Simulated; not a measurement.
# Br: other elements on the same sites, part 2 of 4

The structure type of Br is kept and its elements are changed: Br → I. Wanted are volume, gap and formation energy of each.

DFT PBEsol, scalar-relativistic, plane waves, PAW. Earlier steps stand in the parts before.

### 4 Full relaxation

The input, input.yaml:

```yaml
crystal:
  lattice:
    - [3.5390290425, -2.0193894969, 0.0]
    - [3.5390290425, 2.0193894969, 0.0]
    - [0.0, 0.0, 8.5227165218]
  atoms:
    - { symbol: Br, position: [0.1538694249, 0.8461305751, 0.1200768996] }
    - { symbol: Br, position: [0.6538694249, 0.3461305751, 0.3799231004] }
    - { symbol: Br, position: [0.8461305751, 0.1538694249, 0.8799231004] }
    - { symbol: Br, position: [0.3461305751, 0.6538694249, 0.6200768996] }
basis:
  ecutwfc: 420
kpoints:
  mp_grid: { grid: [8, 8, 4] }
hamiltonian:
  xc: pbesol
scf:
  occupations: { method: gaussian, width: 0.02 }
output:
  forces: true
  stress: true
  eigenvalues: true
  write_density: true
  write_potential: true
  elf: true
  volumetric_format: npy
relax:
  adjacent_minimum: "off"
  f_tol: 0.005
  max_steps: 80
  cell: { stress_tol: 0.05 }
```

The run is started by

```console
dft run input.yaml --threads 1 --pin off --max-ram 2560MiB --backend cpu --events-out ev --progress --plain --runs-dir out
```

Output:

```text
Warning: RAYON_NUM_THREADS=1 ignored (pool sized by the plan → 1); use --threads N
Engine: dft, aarch64-unknown-linux-gnu
Pseudopotentials: kind: paw
Pseudopotential: Br, paw, valence charge 7, recommended cutoff 420 eV (normal), Br.paw
Functional definition: PBEsol
  exchange = pbesol_x
  correlation = pbesol_c
Crystal: 4 atoms, lattice volume = 121.818 Å³
Basis set: ecut = 420 eV, 2381 PW (Γ), exchange–correlation on 60×60×120 points (8 copies of the dense FFT grid, shifted against one another)
Bands: 18, of which v1, the nominal top of the filled ones, is band 14 counted from 1 (13 counted from 0)
Symmetry: 8 space group operations
Space group: Cmce (ITA 64), of the structure as read, at distance tolerance 5.0e-5 Å
k-points: 63 of 256
Non-local potential: Br, projectors of the file, l = 0: 2, l = 1: 2, l = 2: 2
PAW form: soft (Blöchl's): semilocal exchange-correlation on the pseudo side does not see the compensation charge
PAW frozen core: Br, regenerated for the run's functional, and the local potential with it (the file was generated under x = pbe(κ = 0.804, μ = 0.2195149727645171), c = pbe(β = 0.06672455060314922))
PAW one-centre angular grid: Br, 110 points (default); XC on 64 Gauss nodes
Initial density: superposition of atomic densities (neutral atoms: chi_scale 0, normalization atom), corrected by the library's trained network
Initial wavefunctions: pseudopotential atomic-orbital guess
Functional: x = pbesol(κ = 0.804, μ = 0.12345679012345678), c = pbesol(β = 0.046)
SCF iter   1: F=—  HF=-10945.888527 eV  |F-HF|=—  |Δ(HF+E_count)|=         —  Δρ=2.18e-3  dr2=4.98e-3  ethr=1.77e-3  ⟨swp⟩=6.6  Hψ=6667  notcnv=0
preconditioner: auto → Resta (q_TF=auto, 2.135 Å⁻¹)  ε∞=3.9  [insulator: Δε(μ)=1.197 eV  Ē_g=10.430 eV  σ=0.020 eV  W_gap=1.00  n_scr=22 (ndim 8)  ℏωp=17.8 eV  f_vac=0.000  D(μ)=0.00/eV (n_scr^D=0)  ε∞_Penn≈3.9]
SCF iter   2: F=—  HF=-10945.889647 eV  |F-HF|=—  |Δ(HF+E_count)|=   1.12e-3  Δρ=1.26e-3  dr2=1.58e-3  ethr=1.78e-5  ⟨swp⟩=2.1  Hψ=2719  notcnv=0
SCF iter   3: F=—  HF=-10945.889810 eV  |F-HF|=—  |Δ(HF+E_count)|=   1.63e-4  Δρ=2.02e-4  dr2=5.36e-5  ethr=5.65e-6  ⟨swp⟩=2.9  Hψ=2197  notcnv=0
SCF iter   4: F=—  HF=-10945.889814 eV  |F-HF|=—  |Δ(HF+E_count)|=   4.51e-6  Δρ=7.45e-5  dr2=8.12e-6  ethr=1.91e-7  ⟨swp⟩=3.0  Hψ=2207  notcnv=0
SCF iter   5: F=—  HF=-10945.889820 eV  |F-HF|=—  |Δ(HF+E_count)|=   6.20e-6  Δρ=1.60e-5  dr2=3.86e-7  ethr=2.90e-8  ⟨swp⟩=2.7  Hψ=2012  notcnv=0
SCF iter   6: F=-10945.889821 eV  HF=-10945.889821 eV  |F-HF|=6.14e-9  |Δ(HF+E_count)|=   3.73e-7  Δρ=3.73e-6  dr2=1.55e-8  ethr=3.57e-10  ⟨swp⟩=11.2  Hψ=10042  notcnv=0
SCF 1 converged in 6 iterations: F = -10945.889821 eV  dr2 = 1.55e-8
relax step   1: F+E_penalty+E_count = -10945.88982082 eV  Δ(F+E_penalty+E_count) = +0.000e0 eV  max|allowed force component| = 4.328e-3 eV/Å  Δτ_max = 0.0000 Å  P = +0.013 GPa  Ω = 121.818 Å³  (6 SCF iters, dr2 threshold 1.00e-7 eV, accepted)
Crystal: 4 atoms, lattice volume = 122.094 Å³
Basis set: ecut = 420 eV, 2389 PW (Γ), exchange–correlation on 60×60×120 points (8 copies of the dense FFT grid, shifted against one another)
Initial density: handed on by an earlier stage of this run
Initial wavefunctions: those handed on with the density
iter 1 solved again at ethr=4.26e-7 eV; its pass at ethr=3.10e-3 eV (dr2=1.19e-4 eV) is discarded
SCF iter   1: F=—  HF=-10945.890253 eV  |F-HF|=—  |Δ(HF+E_count)|=         —  Δρ=2.55e-4  dr2=5.45e-5  ethr=4.26e-7  ⟨swp⟩=3.0  Hψ=7908  notcnv=0
preconditioner: auto → Resta (q_TF=auto, 2.135 Å⁻¹)  ε∞=3.9  [insulator: Δε(μ)=1.219 eV  Ē_g=10.435 eV  σ=0.020 eV  W_gap=1.00  n_scr=22 (ndim 8)  ℏωp=17.8 eV  f_vac=0.000  D(μ)=0.00/eV (n_scr^D=0)  ε∞_Penn≈3.9]
SCF iter   2: F=—  HF=-10945.890239 eV  |F-HF|=—  |Δ(HF+E_count)|=   1.40e-5  Δρ=1.35e-4  dr2=1.57e-5  ethr=1.95e-7  ⟨swp⟩=1.0  Hψ=1134  notcnv=0
SCF iter   3: F=—  HF=-10945.890237 eV  |F-HF|=—  |Δ(HF+E_count)|=   2.39e-6  Δρ=1.26e-5  dr2=1.78e-7  ethr=5.60e-8  ⟨swp⟩=3.1  Hψ=2219  notcnv=0
iter 4 did not close the SCF: its close was put off for the readings that it lacked (scf_convergence_deferred on its scf_iter line)
SCF iter   4: F=-10945.890237 eV  HF=-10945.890237 eV  |F-HF|=5.62e-9  |Δ(HF+E_count)|=   9.85e-8  Δρ=2.87e-6  dr2=1.95e-8  ethr=6.37e-10  ⟨swp⟩=2.5  Hψ=2019  notcnv=0
iter 5 did not close the SCF: its close was put off for the readings that it lacked (scf_convergence_deferred on its scf_iter line)
SCF iter   5: F=-10945.890237 eV  HF=-10945.890237 eV  |F-HF|=8.99e-10  |Δ(HF+E_count)|=   8.37e-9  Δρ=7.86e-7  dr2=1.10e-9  ethr=6.95e-11  ⟨swp⟩=2.4  Hψ=1847  notcnv=0
SCF iter   6: F=-10945.890237 eV  HF=-10945.890237 eV  |F-HF|=2.73e-11  |Δ(HF+E_count)|=   1.07e-9  Δρ=1.75e-7  dr2=3.57e-11  ethr=3.94e-12  ⟨swp⟩=6.0  Hψ=7057  notcnv=0
SCF 2 converged in 6 iterations: F = -10945.890237 eV  dr2 = 3.57e-11
relax step   2: F+E_penalty+E_count = -10945.89023683 eV  Δ(F+E_penalty+E_count) = -4.160e-4 eV  max|allowed force component| = 6.812e-3 eV/Å  Δτ_max = 0.0027 Å  P = +0.044 GPa  Ω = 122.094 Å³  energy of the carried Pulay correction = -1.422e-5 eV  (6 SCF iters, accepted)
Crystal: 4 atoms, lattice volume = 123.144 Å³
iter 1 solved again at ethr=6.61e-7 eV; its pass at ethr=3.10e-3 eV (dr2=1.85e-4 eV) is discarded
SCF iter   1: F=—  HF=-10945.890687 eV  |F-HF|=—  |Δ(HF+E_count)|=         —  Δρ=4.08e-4  dr2=1.87e-4  ethr=6.61e-7  ⟨swp⟩=3.5  Hψ=8986  notcnv=0
preconditioner: auto → Resta (q_TF=auto, 2.131 Å⁻¹)  ε∞=3.9  [insulator: Δε(μ)=1.214 eV  Ē_g=10.426 eV  σ=0.020 eV  W_gap=1.00  n_scr=22 (ndim 8)  ℏωp=17.7 eV  f_vac=0.000  D(μ)=0.00/eV (n_scr^D=0)  ε∞_Penn≈3.9]
SCF iter   2: F=—  HF=-10945.890638 eV  |F-HF|=—  |Δ(HF+E_count)|=   4.86e-5  Δρ=2.14e-4  dr2=5.56e-5  ethr=6.61e-7  ⟨swp⟩=1.1  Hψ=1175  notcnv=0
SCF iter   3: F=—  HF=-10945.890623 eV  |F-HF|=—  |Δ(HF+E_count)|=   1.56e-5  Δρ=2.45e-5  dr2=8.99e-7  ethr=1.98e-7  ⟨swp⟩=3.1  Hψ=2228  notcnv=0
SCF iter   4: F=—  HF=-10945.890623 eV  |F-HF|=—  |Δ(HF+E_count)|=   2.08e-7  Δρ=5.52e-6  dr2=7.64e-8  ethr=3.21e-9  ⟨swp⟩=2.3  Hψ=1957  notcnv=0
iter 5 did not close the SCF: its close was put off for the readings that it lacked (scf_convergence_deferred on its scf_iter line)
SCF iter   5: F=-10945.890623 eV  HF=-10945.890623 eV  |F-HF|=3.10e-9  |Δ(HF+E_count)|=   4.26e-8  Δρ=1.53e-6  dr2=3.20e-9  ethr=2.73e-10  ⟨swp⟩=2.1  Hψ=1882  notcnv=0
SCF iter   6: F=-10945.890623 eV  HF=-10945.890623 eV  |F-HF|=1.67e-10  |Δ(HF+E_count)|=   3.78e-9  Δρ=3.69e-7  dr2=1.70e-10  ethr=1.14e-11  ⟨swp⟩=6.0  Hψ=7375  notcnv=0
SCF 3 converged in 6 iterations: F = -10945.890623 eV  dr2 = 1.70e-10
relax step   3: F+E_penalty+E_count = -10945.89062311 eV  Δ(F+E_penalty+E_count) = -3.863e-4 eV  max|allowed force component| = 1.916e-3 eV/Å  Δτ_max = 0.0010 Å  P = +0.038 GPa  Ω = 123.144 Å³  energy of the carried Pulay correction = -8.843e-5 eV  (6 SCF iters, dr2 threshold 2.59e-8 eV, accepted)
[... 12 lines left out ...]
relax step   4: F+E_penalty+E_count = -10945.88940287 eV  Δ(F+E_penalty+E_count) = +1.220e-3 eV  max|allowed force component| = 1.940e-2 eV/Å  Δτ_max = 0.0081 Å  P = -0.249 GPa  Ω = 124.453 Å³  energy of the carried Pulay correction = -2.255e-4 eV  (6 SCF iters, dr2 threshold 1.42e-8 eV, rejected (line search))
[... 12 lines left out ...]
relax step   5: F+E_penalty+E_count = -10945.89064616 eV  Δ(F+E_penalty+E_count) = -2.305e-5 eV  max|allowed force component| = 2.162e-3 eV/Å  Δτ_max = 0.0022 Å  P = -0.004 GPa  Ω = 123.589 Å³  energy of the carried Pulay correction = -1.277e-4 eV  (7 SCF iters, accepted)
Initial wavefunctions: pseudopotential atomic-orbital guess (no wavefunctions were taken with the density)
iter 1 solved again at ethr=6.99e-7 eV; its pass at ethr=3.10e-3 eV (dr2=1.96e-4 eV) is discarded
SCF iter   1: F=—  HF=-10945.890769 eV  |F-HF|=—  |Δ(HF+E_count)|=         —  Δρ=9.97e-6  dr2=1.76e-8  ethr=6.99e-7  ⟨swp⟩=3.9  Hψ=10300  notcnv=0
eigensolver tolerance schedule: the retry pair's looser diagonalisation over-reported the residual by 11141.98 of it (diagonalisation noise at an unbounded share of the residual, at the tolerance the schedule requests for it); recorded, not acted on — ethr = c·dr2/N_el stays at c = 1.0e-1
preconditioner: auto → Resta (q_TF=auto, 2.130 Å⁻¹)  ε∞=3.9  [insulator: Δε(μ)=1.206 eV  Ē_g=10.419 eV  σ=0.020 eV  W_gap=1.00  n_scr=22 (ndim 8)  ℏωp=17.7 eV  f_vac=0.000  D(μ)=0.00/eV (n_scr^D=0)  ε∞_Penn≈3.9]
SCF iter   2: F=—  HF=-10945.890767 eV  |F-HF|=—  |Δ(HF+E_count)|=   1.96e-6  Δρ=5.50e-6  dr2=5.04e-9  ethr=6.28e-11  ⟨swp⟩=4.1  Hψ=3279  notcnv=0
SCF iter   3: F=—  HF=-10945.890767 eV  |F-HF|=—  |Δ(HF+E_count)|=   2.72e-8  Δρ=8.99e-7  dr2=3.00e-10  ethr=1.80e-11  ⟨swp⟩=2.0  Hψ=1820  notcnv=0
SCF iter   4: F=—  HF=-10945.890767 eV  |F-HF|=—  |Δ(HF+E_count)|=  6.28e-10  Δρ=2.02e-7  dr2=4.37e-11  ethr=1.07e-12  ⟨swp⟩=2.4  Hψ=1932  notcnv=0
iter 5 did not close the SCF: its close was put off for the readings that it lacked (scf_convergence_deferred on its scf_iter line)
SCF iter   5: F=-10945.890767 eV  HF=-10945.890767 eV  |F-HF|=0.00e0  |Δ(HF+E_count)|=  1.64e-11  Δρ=5.93e-8  dr2=3.46e-12  ethr=1.00e-12  ⟨swp⟩=1.0  Hψ=1134  notcnv=0
iter 6 did not close the SCF: its close was put off for the readings that it lacked (scf_convergence_deferred on its scf_iter line)
SCF iter   6: F=-10945.890767 eV  HF=-10945.890767 eV  |F-HF|=1.82e-12  |Δ(HF+E_count)|=  3.64e-12  Δρ=1.28e-8  dr2=1.42e-13  ethr=1.00e-12  ⟨swp⟩=1.0  Hψ=1134  notcnv=0
iter 7 did not close the SCF: its close was put off for the readings that it lacked (scf_convergence_deferred on its scf_iter line)
SCF iter   7: F=-10945.890767 eV  HF=-10945.890767 eV  |F-HF|=5.46e-12  |Δ(HF+E_count)|=  1.09e-11  Δρ=1.66e-9  dr2=2.29e-15  ethr=1.00e-12  ⟨swp⟩=1.0  Hψ=1134  notcnv=0
iter 8 did not close the SCF: its close was put off for the readings that it lacked (scf_convergence_deferred on its scf_iter line)
SCF iter   8: F=-10945.890767 eV  HF=-10945.890767 eV  |F-HF|=3.64e-12  |Δ(HF+E_count)|=  7.28e-12  Δρ=6.78e-10  dr2=3.50e-16  ethr=1.00e-12  ⟨swp⟩=1.0  Hψ=1134  notcnv=0
SCF iter   9: F=-10945.890767 eV  HF=-10945.890767 eV  |F-HF|=3.64e-12  |Δ(HF+E_count)|=  3.64e-12  Δρ=5.52e-10  dr2=3.56e-16  ethr=1.00e-12  ⟨swp⟩=3.4  Hψ=4139  notcnv=0
SCF 6 converged in 9 iterations: F = -10945.890767 eV  dr2 = 3.56e-16
relax step   6: F+E_penalty+E_count = -10945.89076723 eV  Δ(F+E_penalty+E_count) = -1.211e-4 eV  max|allowed force component| = 2.181e-3 eV/Å  Δτ_max = 0.0000 Å  P = -0.005 GPa  Ω = 123.589 Å³  stress off target by 1.06e-2 GPa  SCF on the basis re-selected at this cell (its energy is not comparable with the rows above)  (9 SCF iters)
basis re-selected at this cell: Δ(F+E_penalty+E_count) = -1.211e-4 eV, ΔP = -0.001 GPa vs the last step (what re-selecting the basis moved, of the pressure what is left beyond the Pulay correction that the steps carried, after the strain that the cell walked since its last selection, with what the two solves' SCF thresholds leave and, on support functions, any second-order correction that the steps lacked; it is no measure of the basis error at this ecutwfc). This SCF's stress stands 1.06e-2 GPa from its target on what of the cell is left free (relax.cell.stress_tol is 5.00e-2 GPa) and its largest allowed force component is 2.18e-3 eV/Å (relax.f_tol is 5.00e-3 eV/Å): within both
SCF converged after 9 iterations
Free energy (F): -10945.890767 eV
Harris-Foulkes:  -10945.890767 eV  (|F-HF|=3.64e-12)
Internal energy: -10945.890767 eV  (E = F + TS)
E sigma→0 (E₀):  -10945.890767 eV
Fermi energy:    3.143528 eV
--- Per-component energies (eV) ---
  E_band       = -92.630756
  E_kinetic    = 526.567995
  E_local      = -880.375239  (includes V_loc(G=0)·N_el)
  E_nonlocal   = 282.386671
  E_hartree    = 217.574405
  E_xc         = -1040.081847
  E_vxc        = -408.067636  (∫ρ·V_xc dr)
  E_paw        = -8813.014933  (= ΣΔE_a)
  E_vpaw       = -48.291356  (= ΣTr[D̂ρ^β])
  E_aug_tail   = -0.000000  (compensation charges beyond the density's cutoff)
  E_ewald      = -1239.316901
  E_core_change = 0.369081  (= ΣΔE_core)
  E_smearing   = -0.000000  (= −TS)
  E_closure    = 0.000000  (closes the sum)
  Σ components = -10945.890767   (vs F -10945.890767, Δ=0.00e0)
--- Forces (eV/Å), atoms counted from 1 ---
  atom   1  Br    -0.00000000    -0.00054112    -0.00218062
  atom   2  Br     0.00000000    -0.00054112     0.00218062
  atom   3  Br     0.00000000     0.00054112     0.00218062
  atom   4  Br     0.00000000     0.00054112    -0.00218062
  max |Σ_I F_I| component: 6.94e-18 eV/Å
--- Stress (GPa, compression-positive) ---
        0.000290       0.000000       0.000000
        0.000000      -0.010578       0.000000
        0.000000       0.000000      -0.004969
  P = ⅓ Tr σ = -0.0051 GPa (-0.051 kbar)
--- Band table (eV; the first three rows and the last of 63) ---
  k-point 0: bands = ["-13.5910", "-12.8162", "-11.4831", "-10.0589", "-2.8268", "-1.1184", "0.3276", "0.4250", "0.5684", "0.9582", "0.9777", "1.8231", "1.8747", "2.5407", "3.8170", "4.8239", "8.0468", "9.0263"]
  k-point 1: bands = ["-13.5145", "-12.9974", "-11.2179", "-10.2437", "-2.6130", "-1.4541", "0.4188", "0.4825", "0.7427", "0.8555", "1.0019", "1.7041", "2.0140", "2.4671", "3.8379", "4.5518", "8.2596", "8.9981"]
  k-point 2: bands = ["-13.2977", "-13.2977", "-10.7011", "-10.7011", "-2.0778", "-2.0778", "0.6291", "0.6291", "0.6425", "0.6425", "1.3821", "1.3821", "2.2675", "2.2675", "4.0774", "4.0774", "8.6850", "8.6850"]
  k-point 62: bands = ["-13.1177", "-13.1177", "-10.6035", "-10.6035", "-2.0446", "-2.0446", "-1.1303", "-1.1303", "0.4661", "0.4661", "1.2330", "1.2330", "1.4759", "1.4759", "4.0220", "4.0220", "10.1437", "10.1437"]
--- Relaxed structure (5 steps of the walk, 4 accepted, 1 SCFs on fresh bases) ---
  F+E_penalty+E_count = -10945.89076723 eV   max|allowed force component| = 2.181e-3 eV/Å   (the final SCF, on the basis selected at the relaxed cell)
  cell:  # Å, volume = 123.5888 Å³
    - [3.6000561104859936, -2.0116231062020278, 0.0]
    - [3.6000561104859936, 2.0116231062020278, 0.0]
    - [0.0, 0.0, 8.532831233674044]
  atoms:
    - { symbol: Br, position: [0.15412768496787588, 0.8458723150321241, 0.12008932655248039] }
    - { symbol: Br, position: [0.6541276849678759, 0.3458723150321241, 0.3799106734475196] }
    - { symbol: Br, position: [0.8458723150321241, 0.15412768496787588, 0.8799106734475196] }
    - { symbol: Br, position: [0.3458723150321241, 0.6541276849678759, 0.6200893265524804] }
```

Run time: 50 s. Hardware: 1 thread of Arm Neoverse V1, shared host; peak memory 0.42 GiB.

Step by step:

| step | energy from step 1 (eV/cell) | largest force component (eV/Å) | pressure (GPa) | volume (Å³) |
| --- | --- | --- | --- | --- |
| 1 | 0.0000 | 0.0043 | 0.01 | 121.82 |
| 2 | -0.0004 | 0.0068 | 0.04 | 122.09 |
| 3 | -0.0008 | 0.0019 | 0.04 | 123.14 |
| 4 | 0.0004 | 0.0194 | -0.25 | 124.45 |
| 5 | -0.0008 | 0.0022 | 0.00 | 123.59 |
| 6 | -0.0009 | 0.0022 | -0.01 | 123.59 |

Step 1 is the start. Step 6 repeats the geometry before it on a plane-wave basis chosen anew for that cell, so its energy need not be comparable with the rows above. Step 4 was tried and not accepted.

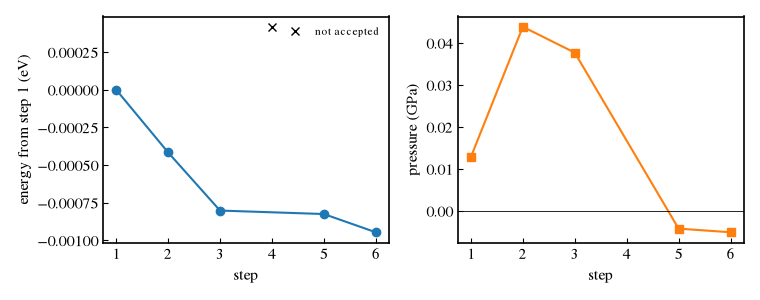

Energy and pressure along the relaxation.

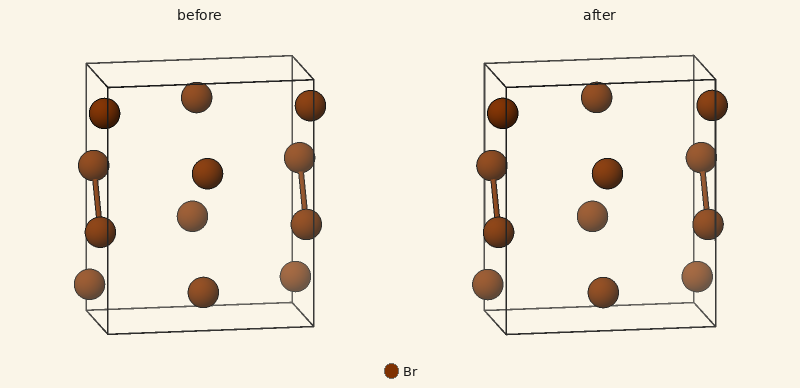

Before and after, at one scale. The change is too small to see at this scale.

Lengths and angles in the start's conventional setting:

|  | before | after | change |
| --- | --- | --- | --- |
| a (Å) | 7.078 | 7.200 | +1.7 % |
| b (Å) | 4.039 | 4.023 | -0.4 % |
| c (Å) | 8.523 | 8.533 | +0.1 % |
| volume (Å³/atom) | 30.45 | 30.90 | +1.5 % |
| shortest distance (Å) | 2.395 | 2.395 | 0.0 % |
| space group (0.01 Å) | Cmce | Cmce | same |

The run keeps the 8 symmetry operations of the start, so it could not have lowered the symmetry.

Axes a, b and c in the maps are those of this run's conventional cell (a, b, c = 7.200, 4.023, 8.533 Å).

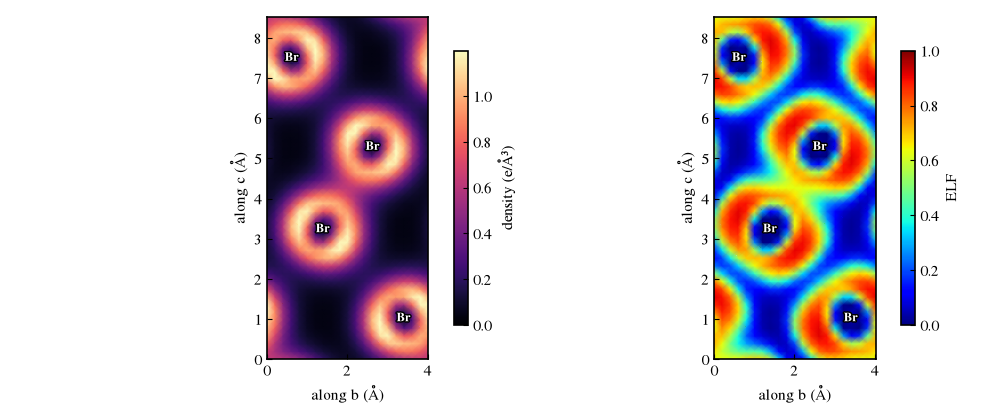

Density (left) and ELF (right) in a lattice plane of the grid's cell (edges 4.02 and 8.53 Å, at 0.000 of the third edge), which holds Br. Only atoms in the plane are labelled. Both are smooth fields of the valence electrons: close to the nuclei they are not physical.

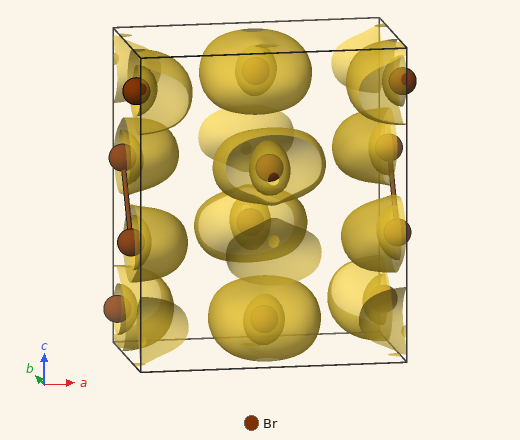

Surface of ELF = 0.67, drawn in one cell.

Outside the cores ELF peaks at 0.94 beside Br, off the lines to its neighbours, 0.8 Å from Br; 0.73 in the shell around Br, 0.9 Å from Br.

### 5 Variant: ecutwfc 58.8 Ry, xc lda

The input, input.yaml:

```yaml
crystal:
  lattice:
    - [3.6000561105, -2.0116231062, 0.0]
    - [3.6000561105, 2.0116231062, 0.0]
    - [0.0, 0.0, 8.5328312337]
  atoms:
    - { symbol: Br, position: [0.154127685, 0.845872315, 0.1200893266] }
    - { symbol: Br, position: [0.654127685, 0.345872315, 0.3799106734] }
    - { symbol: Br, position: [0.845872315, 0.154127685, 0.8799106734] }
    - { symbol: Br, position: [0.345872315, 0.654127685, 0.6200893266] }
basis:
  ecutwfc: "58.8 Ry"
kpoints:
  mp_grid: { grid: [8, 8, 4] }
hamiltonian:
  xc: lda
scf:
  occupations: { method: gaussian, width: 0.02 }
output:
  forces: true
  eigenvalues: true
  stress: true
```

The run is started by

```console
dft run input.yaml --threads 1 --pin off --max-ram 2560MiB --backend cpu --events-out ev --progress --plain --runs-dir out
```

Output, shortened:

```text
Warning: RAYON_NUM_THREADS=1 ignored (pool sized by the plan → 1); use --threads N
[...]
Pseudopotentials: kind: paw
Pseudopotential: Br, paw, valence charge 7, recommended cutoff 420 eV (normal), Br.paw
Functional definition: SPW92
[...]
Crystal: 4 atoms, lattice volume = 123.589 Å³
Basis set: ecut = 800.0147556320471 eV, 6395 PW (Γ)
Bands: 18, of which v1, the nominal top of the filled ones, is band 14 counted from 1 (13 counted from 0)
Symmetry: 8 space group operations
[...]
  atom   4  Br    -0.00000000    -0.00409914     0.01104446
[...]
--- Stress (GPa, compression-positive) ---
       -1.069876       0.000000       0.000000
        0.000000      -1.565303       0.000000
        0.000000       0.000000      -1.686448
  P = ⅓ Tr σ = -1.4405 GPa (-14.405 kbar)
--- Band table (eV; the first three rows and the last of 63) ---
  k-point 0: bands = ["-13.8080", "-13.0355", "-11.7108", "-10.2982", "-3.0130", "-1.3062", "0.1543", "0.2628", "0.3760", "0.7605", "0.8171", "1.6341", "1.7087", "2.3723", "3.5862", "4.5973", "7.6505", "8.6917"]
[...]
```

It took 16 s on 1 thread of Arm Neoverse V1, shared host; peak memory 0.56 GiB.

| run | ending | energy change | pressure (GPa) | gap (eV) | force (eV/Å) | cycles | time |
| --- | --- | --- | --- | --- | --- | --- | --- |
| step 4 | converged | - | 0.0 | 1.21 | 0.00 | - | 50 s |
| variant | converged | not comparable | -1.4 | 1.14 | 0.01 | 6 | 16 s |

A change of functional puts the total energy on another scale; the pressure goes from 0.0 to -1.4 GPa and the gap on the mesh goes from 1.21 to 1.14 eV. The cutoff changed too.

[end of part 2 of 4]
